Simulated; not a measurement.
# A sum rule for SnSe₂

SnSe₂ in the trigonal space group P3̄m1, with a = 3.811 Å and c = 6.136 Å. The run used r²SCAN, from independent transitions between the bands, on a mesh of 9 × 9 × 5 k-points, with Gaussian lines of 0.17 eV full width. The field points across the optic axis.

All transitions between bands add to the electrons' share of the dielectric constant, ε∞, each weighted by the inverse of its energy.

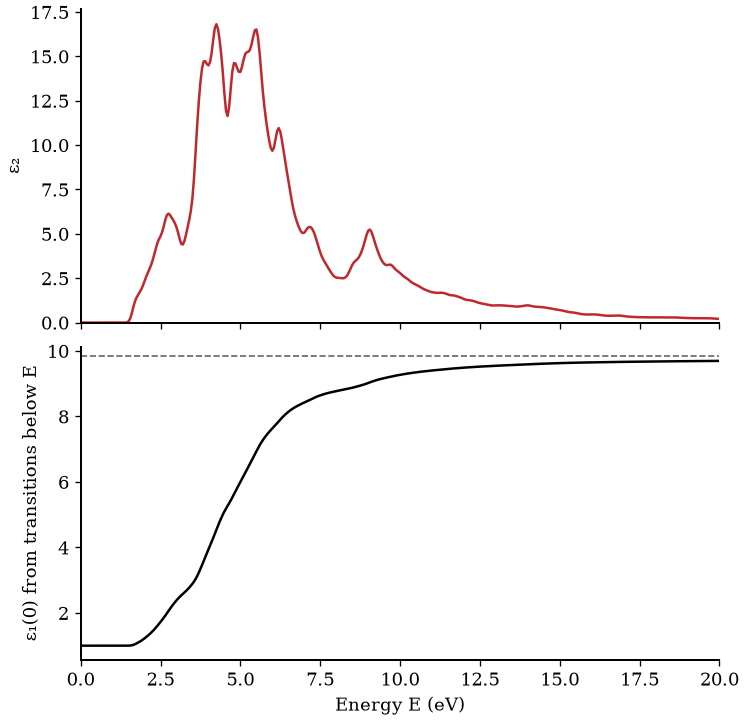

The lower curve adds up the transitions by ε₁(0) = 1 + (2/π) ∫ ε₂(E)/E dE, from zero to the energy on the axis. The dashed line marks where the run's own curve of ε₁ starts, 9.84. Half of what exceeds 1 is reached at 4.7 eV; transitions above 8 eV add 1.07. The integral ends at 9.69, so a small part comes from transitions beyond the plot. Weighted with E instead of 1/E, the same integral counts electrons: up to 20 eV it comes to 15.7 electrons for each SnSe₂.

Local fields, left out here, as a rule lower ε∞. The attraction between electron and hole is left out; it would move strength to lower energies. r²SCAN as a rule gives too small a gap, and with it too large a dielectric constant. Spin–orbit coupling, sizeable for Sn, isn't included.

Values given without a source come from calculations.

The run (SCF and optical response, r2SCAN, SnSe2, 3 atoms, k-mesh 7×7×4, cutoff 500 eV, dense mesh 9×9×5) took 1.7 min on 4 threads of Arm Neoverse V2, shared host.
